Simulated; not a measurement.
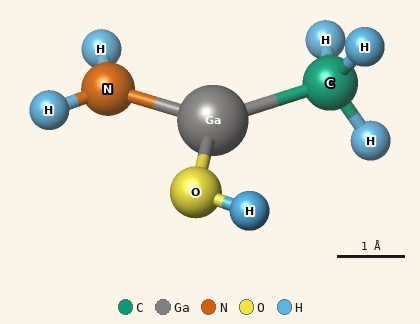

Figure 1. The input geometry (ball-and-stick view, seen at a tilt). Sticks mark near contacts. Bond lengths as drawn: C–Ga 1.96 Å, C–H 1.09 Å, Ga–N 1.81 Å, Ga–O 1.80 Å, H–N 1.00 to 1.01 Å and H–O 0.96 Å.

Run report: CH$_{6}$GaNO, molecular dynamics (part 1 of 3)

System: CH$_{6}$GaNO, SMILES [CH3][Ga]([NH2])[OH].
Method: RKS r2SCAN/6-31G*.

The geometry comes from this level: PBE0-D4/def2-TZVP.

**Input**
```yaml
crystal:
  periodic: [false, false, false]
  atoms:
    - {symbol: C, position_ang: [-1.438410, 0.605253, -0.277651]}
    - {symbol: Ga, position_ang: [0.382189, -0.085393, -0.099236]}
    - {symbol: N, position_ang: [1.049164, -0.960136, 1.336814]}
    - {symbol: O, position_ang: [1.627092, 0.080238, -1.383240]}
    - {symbol: H, position_ang: [-1.933242, 0.156438, -1.141416]}
    - {symbol: H, position_ang: [-2.031211, 0.388201, 0.611849]}
    - {symbol: H, position_ang: [-1.422161, 1.686869, -0.427022]}
    - {symbol: H, position_ang: [1.996285, -1.294766, 1.376972]}
    - {symbol: H, position_ang: [0.532612, -1.165880, 2.172900]}
    - {symbol: H, position_ang: [1.320784, 0.538174, -2.167068]}
basis:
  gaussian: {orbitals: "6-31G*"}
hamiltonian: {xc: {name: r2SCAN}}
md: {timestep: 1 fs, n_steps: 50, ensemble: nvt_nose_hoover, temperature: 500, initial_velocities: maxwell_boltzmann, seed: 612}
```

Machine: 4 threads of INTEL XEON PLATINUM @ 2.10GHz, 23 GiB of memory available, shared host.

Launched with:
```bash
dft run in.yaml --threads 4 --pin off --events-out ev --progress --plain --max-ram 10444MiB
```

**Output**
```
Functional definition: r2SCAN
  name "r2SCAN"
  cite "Furness, Kaplan, Ning, Perdew & Sun, J. Phys. Chem. Lett. 11, 8208 (2020) doi:10.1021/acs.jpclett.0c02405"
  cite "Furness, Kaplan, Ning, Perdew & Sun, J. Phys. Chem. Lett. 11, 9248 (2020) doi:10.1021/acs.jpclett.0c03077"
  parent r2scan
  parameter k0 = 0.174
  parameter k1 = 0.065
  parameter a1 = 4.9479
  exchange = r2scan_x(k0 = k0, k1 = k1, a1 = a1)
  correlation = r2scan_c
1146 factors; their error is unknown
mean field evaluation 1: about -57024.2304 eV, gradient 9.3e1 eV
mean field evaluation 2: about -56986.7273 eV, gradient 1.6e2 eV
mean field evaluation 4: about -57040.3299 eV, gradient 9.6e0 eV
mean field evaluation 8: about -57040.5543 eV, gradient 1.4e-1 eV
mean field evaluation 16: about -57040.5175 eV, gradient 1.1e-4 eV
mean field -57040.51753326 eV, -2096.2003558957 hartree, gradient 4.2e-5 eV, S^2 0.000000; 0 other end points of the search recorded, 0 dependent functions left out
the calculation of the forces begins
reference -57040.51754958 eV, -2096.2003564954 hartree; 29, 29 occupied and 63, 63 virtual orbitals, 1146 factors
md step     0: t =     0.00 fs  T =   500.0 K  F+E_penalty+E_count = -57040.51753326 eV  E_kin = 0.517040 eV  conserved = -57040.00049326 eV  (28 SCF iters)
these checks for a lower state are left out or cut short: starts, cluster_reference, orbital_swaps, neighbouring_geometries, increment
1146 factors; their error is unknown
mean field -57040.48079058 eV, -2096.1990056272 hartree, gradient 2.2e-5 eV, S^2 0.000000; 0 other end points of the search recorded, 0 dependent functions left out
the calculation of the forces begins
reference -57040.48080696 eV, -2096.1990062293 hartree; 29, 29 occupied and 63, 63 virtual orbitals, 1146 factors
md step     1: t =     1.00 fs  T =   466.4 K  F+E_penalty+E_count = -57040.48079058 eV  E_kin = 0.482312 eV  conserved = -57039.99847945 eV  (30 SCF iters)
[... from here on the SCF iterations and repeated set-up lines of each step are left out, up to the last step ...]
md step     2: t =     2.00 fs  T =   390.5 K  F+E_penalty+E_count = -57040.39795967 eV  E_kin = 0.403831 eV  conserved = -57039.99413648 eV  (30 SCF iters)
md step     3: t =     3.00 fs  T =   328.2 K  F+E_penalty+E_count = -57040.33277010 eV  E_kin = 0.339404 eV  conserved = -57039.99339585 eV  (30 SCF iters)
md step     4: t =     4.00 fs  T =   294.3 K  F+E_penalty+E_count = -57040.29941285 eV  E_kin = 0.304284 eV  conserved = -57039.99519934 eV  (31 SCF iters)
md step     5: t =     5.00 fs  T =   265.5 K  F+E_penalty+E_count = -57040.27103990 eV  E_kin = 0.274519 eV  conserved = -57039.99665169 eV  (31 SCF iters)
md step     6: t =     6.00 fs  T =   223.6 K  F+E_penalty+E_count = -57040.22646013 eV  E_kin = 0.231260 eV  conserved = -57039.99540824 eV  (31 SCF iters)
md step     7: t =     7.00 fs  T =   186.0 K  F+E_penalty+E_count = -57040.18498114 eV  E_kin = 0.192346 eV  conserved = -57039.99293045 eV  (31 SCF iters)
md step     8: t =     8.00 fs  T =   180.2 K  F+E_penalty+E_count = -57040.18015257 eV  E_kin = 0.186368 eV  conserved = -57039.99418186 eV  (32 SCF iters)
md step     9: t =     9.00 fs  T =   193.0 K  F+E_penalty+E_count = -57040.19559631 eV  E_kin = 0.199622 eV  conserved = -57039.99649973 eV  (32 SCF iters)
md step    10: t =    10.00 fs  T =   196.7 K  F+E_penalty+E_count = -57040.19869586 eV  E_kin = 0.203441 eV  conserved = -57039.99594008 eV  (32 SCF iters)
md step    11: t =    11.00 fs  T =   194.6 K  F+E_penalty+E_count = -57040.19522606 eV  E_kin = 0.201187 eV  conserved = -57039.99490895 eV  (31 SCF iters)
md step    12: t =    12.00 fs  T =   196.7 K  F+E_penalty+E_count = -57040.19838410 eV  E_kin = 0.203432 eV  conserved = -57039.99603182 eV  (32 SCF iters)
md step    13: t =    13.00 fs  T =   190.6 K  F+E_penalty+E_count = -57040.19270828 eV  E_kin = 0.197078 eV  conserved = -57039.99694158 eV  (32 SCF iters)
md step    14: t =    14.00 fs  T =   166.4 K  F+E_penalty+E_count = -57040.16567980 eV  E_kin = 0.172088 eV  conserved = -57039.99514035 eV  (32 SCF iters)
md step    15: t =    15.00 fs  T =   149.6 K  F+E_penalty+E_count = -57040.14490386 eV  E_kin = 0.154680 eV  conserved = -57039.99200456 eV  (30 SCF iters)
md step    16: t =    16.00 fs  T =   176.6 K  F+E_penalty+E_count = -57040.17365305 eV  E_kin = 0.182584 eV  conserved = -57039.99311273 eV  (31 SCF iters)
md step    17: t =    17.00 fs  T =   231.9 K  F+E_penalty+E_count = -57040.23494370 eV  E_kin = 0.239755 eV  conserved = -57039.99759057 eV  (32 SCF iters)
md step    18: t =    18.00 fs  T =   263.7 K  F+E_penalty+E_count = -57040.26753838 eV  E_kin = 0.272682 eV  conserved = -57039.99772069 eV  (30 SCF iters)
md step    19: t =    19.00 fs  T =   270.9 K  F+E_penalty+E_count = -57040.27034846 eV  E_kin = 0.280149 eV  conserved = -57039.99358920 eV  (31 SCF iters)
md step    20: t =    20.00 fs  T =   303.2 K  F+E_penalty+E_count = -57040.30205602 eV  E_kin = 0.313487 eV  conserved = -57039.99255146 eV  (31 SCF iters)
md step    21: t =    21.00 fs  T =   371.7 K  F+E_penalty+E_count = -57040.37683086 eV  E_kin = 0.384418 eV  conserved = -57039.99711955 eV  (31 SCF iters)
md step    22: t =    22.00 fs  T =   419.7 K  F+E_penalty+E_count = -57040.42911918 eV  E_kin = 0.434030 eV  conserved = -57040.00066869 eV  (31 SCF iters)
md step    23: t =    23.00 fs  T =   400.4 K  F+E_penalty+E_count = -57040.40592321 eV  E_kin = 0.414065 eV  conserved = -57039.99835935 eV  (31 SCF iters)
md step    24: t =    24.00 fs  T =   341.3 K  F+E_penalty+E_count = -57040.33904234 eV  E_kin = 0.352927 eV  conserved = -57039.99346610 eV  (31 SCF iters)
md step    25: t =    25.00 fs  T =   302.6 K  F+E_penalty+E_count = -57040.29776222 eV  E_kin = 0.312901 eV  conserved = -57039.99297271 eV  (31 SCF iters)
md step    26: t =    26.00 fs  T =   294.4 K  F+E_penalty+E_count = -57040.29168757 eV  E_kin = 0.304389 eV  conserved = -57039.99614079 eV  (31 SCF iters)
md step    27: t =    27.00 fs  T =   279.5 K  F+E_penalty+E_count = -57040.27691299 eV  E_kin = 0.288984 eV  conserved = -57039.99750019 eV  (31 SCF iters)
md step    28: t =    28.00 fs  T =   240.0 K  F+E_penalty+E_count = -57040.23342202 eV  E_kin = 0.248217 eV  conserved = -57039.99546143 eV  (32 SCF iters)
md step    29: t =    29.00 fs  T =   202.3 K  F+E_penalty+E_count = -57040.19131140 eV  E_kin = 0.209234 eV  conserved = -57039.99294242 eV  (32 SCF iters)
md step    30: t =    30.00 fs  T =   198.0 K  F+E_penalty+E_count = -57040.18697410 eV  E_kin = 0.204716 eV  conserved = -57039.99370000 eV  (32 SCF iters)
md step    31: t =    31.00 fs  T =   218.0 K  F+E_penalty+E_count = -57040.20993611 eV  E_kin = 0.225472 eV  conserved = -57039.99653319 eV  (31 SCF iters)
md step    32: t =    32.00 fs  T =   228.2 K  F+E_penalty+E_count = -57040.22028216 eV  E_kin = 0.235964 eV  conserved = -57039.99708675 eV  (32 SCF iters)
md step    33: t =    33.00 fs  T =   220.7 K  F+E_penalty+E_count = -57040.20990667 eV  E_kin = 0.228262 eV  conserved = -57039.99514591 eV  (32 SCF iters)
md step    34: t =    34.00 fs  T =   215.0 K  F+E_penalty+E_count = -57040.20330766 eV  E_kin = 0.222304 eV  conserved = -57039.99524182 eV  (32 SCF iters)
md step    35: t =    35.00 fs  T =   211.3 K  F+E_penalty+E_count = -57040.19988943 eV  E_kin = 0.218533 eV  conserved = -57039.99634314 eV  (32 SCF iters)
md step    36: t =    36.00 fs  T =   198.2 K  F+E_penalty+E_count = -57040.18489401 eV  E_kin = 0.204980 eV  conserved = -57039.99564603 eV  (32 SCF iters)
md step    37: t =    37.00 fs  T =   185.1 K  F+E_penalty+E_count = -57040.16878451 eV  E_kin = 0.191358 eV  conserved = -57039.99388260 eV  (33 SCF iters)
md step    38: t =    38.00 fs  T =   194.5 K  F+E_penalty+E_count = -57040.17768412 eV  E_kin = 0.201155 eV  conserved = -57039.99372932 eV  (30 SCF iters)
md step    39: t =    39.00 fs  T =   226.2 K  F+E_penalty+E_count = -57040.21232626 eV  E_kin = 0.233895 eV  conserved = -57039.99648497 eV  (31 SCF iters)
md step    40: t =    40.00 fs  T =   247.2 K  F+E_penalty+E_count = -57040.23406067 eV  E_kin = 0.255620 eV  conserved = -57039.99748342 eV  (31 SCF iters)
md step    41: t =    41.00 fs  T =   247.1 K  F+E_penalty+E_count = -57040.22954304 eV  E_kin = 0.255569 eV  conserved = -57039.99407944 eV  (31 SCF iters)
md step    42: t =    42.00 fs  T =   263.3 K  F+E_penalty+E_count = -57040.24372540 eV  E_kin = 0.272250 eV  conserved = -57039.99270833 eV  (30 SCF iters)
md step    43: t =    43.00 fs  T =   308.9 K  F+E_penalty+E_count = -57040.29353810 eV  E_kin = 0.319471 eV  conserved = -57039.99659553 eV  (32 SCF iters)
md step    44: t =    44.00 fs  T =   339.4 K  F+E_penalty+E_count = -57040.32583295 eV  E_kin = 0.350980 eV  conserved = -57039.99887859 eV  (31 SCF iters)
md step    45: t =    45.00 fs  T =   323.3 K  F+E_penalty+E_count = -57040.30580831 eV  E_kin = 0.334293 eV  conserved = -57039.99709901 eV  (31 SCF iters)
md step    46: t =    46.00 fs  T =   282.0 K  F+E_penalty+E_count = -57040.25854865 eV  E_kin = 0.291570 eV  conserved = -57039.99401122 eV  (32 SCF iters)
md step    47: t =    47.00 fs  T =   258.6 K  F+E_penalty+E_count = -57040.23154536 eV  E_kin = 0.267426 eV  conserved = -57039.99247467 eV  (31 SCF iters)
md step    48: t =    48.00 fs  T =   271.5 K  F+E_penalty+E_count = -57040.24610157 eV  E_kin = 0.280784 eV  conserved = -57039.99499945 eV  (31 SCF iters)
md step    49: t =    49.00 fs  T =   288.8 K  F+E_penalty+E_count = -57040.26554925 eV  E_kin = 0.298669 eV  conserved = -57039.99799489 eV  (30 SCF iters)
these checks for a lower state are left out or cut short: starts, cluster_reference, orbital_swaps, neighbouring_geometries, increment
1146 factors; their error is unknown
mean field -57040.24959367 eV, -2096.1905092974 hartree, gradient 9.1e-6 eV, S^2 0.000000; 0 other end points of the search recorded, 0 dependent functions left out
the calculation of the forces begins
reference -57040.24961042 eV, -2096.1905099130 hartree; 29, 29 occupied and 63, 63 virtual orbitals, 1146 factors
1146 factors; their error is unknown
mean field evaluation 416: about -57040.2777 eV, gradient 2.7e0 eV
mean field -57040.24959367 eV, -2096.1905092974 hartree, gradient 1.3e-5 eV, S^2 0.000000; 1 other end points of the search recorded, 0 dependent functions left out
the calculation of the forces begins
reference -57040.24961042 eV, -2096.1905099130 hartree; 29, 29 occupied and 63, 63 virtual orbitals, 1146 factors
md step    50: t =    50.00 fs  T =   276.7 K  F+E_penalty+E_count = -57040.24959367 eV  E_kin = 0.286100 eV  conserved = -57039.99608377 eV  (30 SCF iters)
```

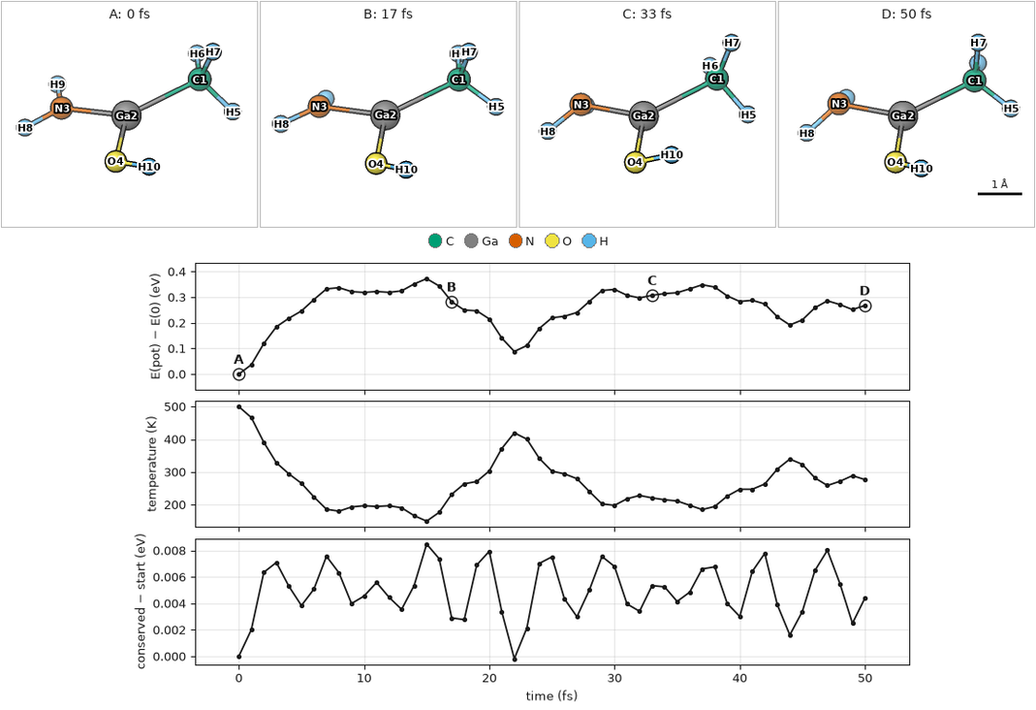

Figure 2. Frames of the molecular dynamics (ball-and-stick, seen at a tilt) above the curves, on which the letters mark them. The trajectory kept here has 51 frames over 50 fs. The temperature starts at 500 K, ranges from 150 to 500 K and averages 251 K over the second half. The potential energy ends 0.268 eV above its first value. The conserved quantity stays within 0.0087 eV. After an unweighted best fit of the last frame on the first, the root-mean-square displacement is 0.18 Å, and H7 has moved furthest (0.30 Å).

```
Total energy: -57040.24961042 eV, -2096.1905099130 hartree
Atom 0 at    -1.402802     0.562837    -0.255977 Å, force    -1.058935    -0.271432     1.265477 eV/Å
Atom 1 at     0.401047    -0.082474    -0.105992 Å, force    -0.064175    -0.347207    -0.212426 eV/Å
Atom 2 at     0.997393    -0.901503     1.422406 Å, force     0.453606    -0.367322    -0.166954 eV/Å
Atom 3 at     1.578414     0.083984    -1.438787 Å, force     0.869124    -1.238803     1.648723 eV/Å
Atom 4 at    -1.904327     0.300745    -1.173235 Å, force     0.125757     0.433470    -0.905988 eV/Å
Atom 5 at    -2.125306     0.159192     0.488773 Å, force     0.728337    -0.028370     0.115521 eV/Å
Atom 6 at    -1.369754     1.629681    -0.033602 Å, force    -0.231909     0.354469    -0.513978 eV/Å
Atom 7 at     1.824297    -1.496423     1.349869 Å, force    -0.029769     0.298552    -0.042736 eV/Å
Atom 8 at     0.296198    -1.441329     1.917666 Å, force    -0.192684     0.123988     0.068375 eV/Å
Atom 9 at     1.505285     0.586436    -2.221950 Å, force    -0.599352     1.042654    -1.256015 eV/Å
Dipole moment:    -0.334761    -0.044022    -0.081101 e Å
```

**Trajectory as extended XYZ (Å, eV, eV/Å), 51 frames, from step=0 to step=50**
```
10
Properties=species:S:1:pos:R:3:forces:R:3 step=0 time_fs=0.0 energy=-57040.51753 temperature=500.0
C    -1.4384    0.6053   -0.2777    0.1059  -0.0349   0.0010
Ga    0.3822   -0.0854   -0.0992   -0.1404   0.0665  -0.0429
N     1.0492   -0.9601    1.3368   -0.0890   0.1039  -0.1645
O     1.6271    0.0802   -1.3832    0.3678  -0.2640   0.3112
H    -1.9332    0.1564   -1.1414   -0.0583  -0.0718  -0.0980
H    -2.0312    0.3882    0.6118   -0.0702  -0.0341   0.1228
H    -1.4222    1.6869   -0.4270    0.0108   0.1341  -0.0021
H     1.9963   -1.2948    1.3770    0.2543  -0.0799  -0.0109
H     0.5326   -1.1659    2.1729   -0.1467  -0.0477   0.2137
H     1.3208    0.5382   -2.1671   -0.2342   0.2280  -0.3303
10
Properties=species:S:1:pos:R:3:forces:R:3 step=1 time_fs=1.0 energy=-57040.48079 temperature=466.4
C    -1.4426    0.6016   -0.2787   -0.0121   0.2280  -0.2216
Ga    0.3824   -0.0844   -0.0986   -0.1033  -0.0289  -0.1184
N     1.0500   -0.9612    1.3415   -0.8145   0.3439  -0.1323
O     1.6271    0.0806   -1.3895    0.1023   0.1741  -0.4154
H    -1.9492    0.1400   -1.1506    0.2224   0.3553   0.2783
H    -2.0449    0.3974    0.6097    0.0026  -0.0635   0.1004
H    -1.3816    1.7037   -0.3960   -0.1738  -0.4631  -0.1434
H     1.9789   -1.2948    1.4031    1.0745  -0.3127  -0.0874
H     0.5299   -1.1958    2.1686   -0.2612   0.0206   0.1494
H     1.3550    0.5437   -2.2071   -0.0370  -0.2538   0.5905
10
Properties=species:S:1:pos:R:3:forces:R:3 step=2 time_fs=2.0 energy=-57040.39796 temperature=390.5
C    -1.4469    0.5981   -0.2799   -0.0583   0.4430  -0.2549
Ga    0.3826   -0.0834   -0.0979   -0.0627  -0.1245  -0.1912
N     1.0503   -0.9621    1.3461   -1.0965   0.3648   0.0147
O     1.6272    0.0810   -1.3960   -0.0298   0.4605  -0.9075
H    -1.9631    0.1270   -1.1570    0.4258   0.6772   0.5154
H    -2.0586    0.4059    0.6086    0.0962  -0.0839   0.0409
H    -1.3427    1.7161   -0.3663   -0.3721  -0.9189  -0.2975
H     1.9719   -1.2979    1.4284    1.3560  -0.3580  -0.1590
H     0.5247   -1.2256    2.1658   -0.2816   0.1165  -0.0233
H     1.3888    0.5467   -2.2416    0.0231  -0.5767   1.2622
10
Properties=species:S:1:pos:R:3:forces:R:3 step=3 time_fs=3.0 energy=-57040.33277 temperature=328.2
C    -1.4512    0.5950   -0.2814   -0.0122   0.5548  -0.0871
Ga    0.3828   -0.0824   -0.0973   -0.0105  -0.2204  -0.2652
N     1.0498   -0.9627    1.3508   -0.7242   0.1219   0.2410
O     1.6272    0.0817   -1.4031   -0.0324   0.4948  -0.9439
H    -1.9729    0.1205   -1.1586    0.5135   0.8523   0.5596
H    -2.0714    0.4137    0.6078    0.1924  -0.1023  -0.0280
H    -1.3073    1.7197   -0.3394   -0.5500  -1.1297  -0.4503
H     1.9778   -1.3043    1.4521    0.9146  -0.1516  -0.2654
H     0.5168   -1.2543    2.1628   -0.2345   0.2199  -0.2281
H     1.4229    0.5442   -2.2639   -0.0567  -0.6398   1.4675
10
Properties=species:S:1:pos:R:3:forces:R:3 step=4 time_fs=4.0 energy=-57040.29941 temperature=294.3
C    -1.4555    0.5923   -0.2829    0.1283   0.5501   0.2426
Ga    0.3829   -0.0815   -0.0968    0.0578  -0.3183  -0.3396
N     1.0488   -0.9633    1.3556    0.0053  -0.2283   0.4526
O     1.6272    0.0827   -1.4107    0.0457   0.2627  -0.4612
H    -1.9778    0.1222   -1.1548    0.4742   0.8700   0.4014
H    -2.0823    0.4205    0.6068    0.2689  -0.1250  -0.0759
H    -1.2772    1.7124   -0.3169   -0.6770  -1.0643  -0.5827
H     1.9925   -1.3123    1.4733    0.0905   0.1791  -0.3965
H     0.5066   -1.2808    2.1575   -0.1641   0.3030  -0.3859
H     1.4564    0.5357   -2.2722   -0.2295  -0.4291   1.1451
10
Properties=species:S:1:pos:R:3:forces:R:3 step=5 time_fs=5.0 energy=-57040.27104 temperature=265.5
C    -1.4597    0.5900   -0.2842    0.3517   0.4244   0.6779
Ga    0.3831   -0.0806   -0.0962    0.1399  -0.4189  -0.4082
N     1.0478   -0.9640    1.3607    0.6614  -0.4833   0.5419
O     1.6273    0.0839   -1.4187    0.1533  -0.2022   0.5008
H    -1.9782    0.1321   -1.1471    0.3139   0.7403   0.0604
H    -2.0907    0.4261    0.6050    0.3059  -0.1548  -0.0816
H    -1.2536    1.6950   -0.3000   -0.7303  -0.7261  -0.6775
H     2.0080   -1.3185    1.4908   -0.6457   0.4575  -0.5015
H     0.4949   -1.3044    2.1486   -0.1115   0.3424  -0.4460
H     1.4878    0.5230   -2.2695   -0.4386   0.0207   0.3338
```

Run time: the run behind this (10 atoms in its input) took 54 s (wall time) on 4 threads of Intel Xeon Platinum 8581C. The machine was shared, and the program was a development build.
